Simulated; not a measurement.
# Atoms in SiO₂

SiO₂ in the trigonal space group P3₂21, with a = 4.868 Å and c = 5.376 Å. This is the relaxed structure, by r²SCAN with rVV10 dispersion.

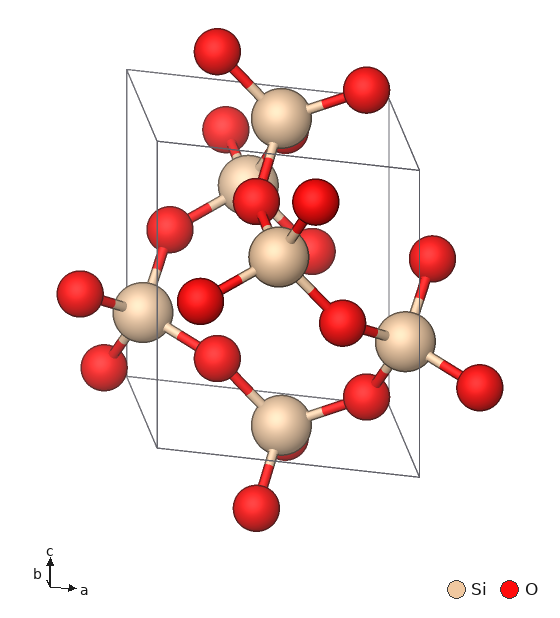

Thin lines mark the conventional cell. Atoms beyond the cell are drawn where they complete the neighbours of those inside.

**By how many O atoms is Si surrounded, and in which shape?** Four O, at the corners of a tetrahedron, 1.61–1.62 Å away.

**And seen from O: to which atoms is it bound?** To two Si.

**Which formula do these two numbers give?** Each Si has 4 bonds to O and each O has 2 to Si, so there are 4/2 = 2 O for each Si: SiO₂.

The run (cell relaxation, r2SCAN+rVV10, SiO2, 9 atoms, k-mesh 6×6×5, cutoff 500 eV) took 19 s on 4 threads of Intel Xeon 6975P-C (Granite Rapids), shared host.
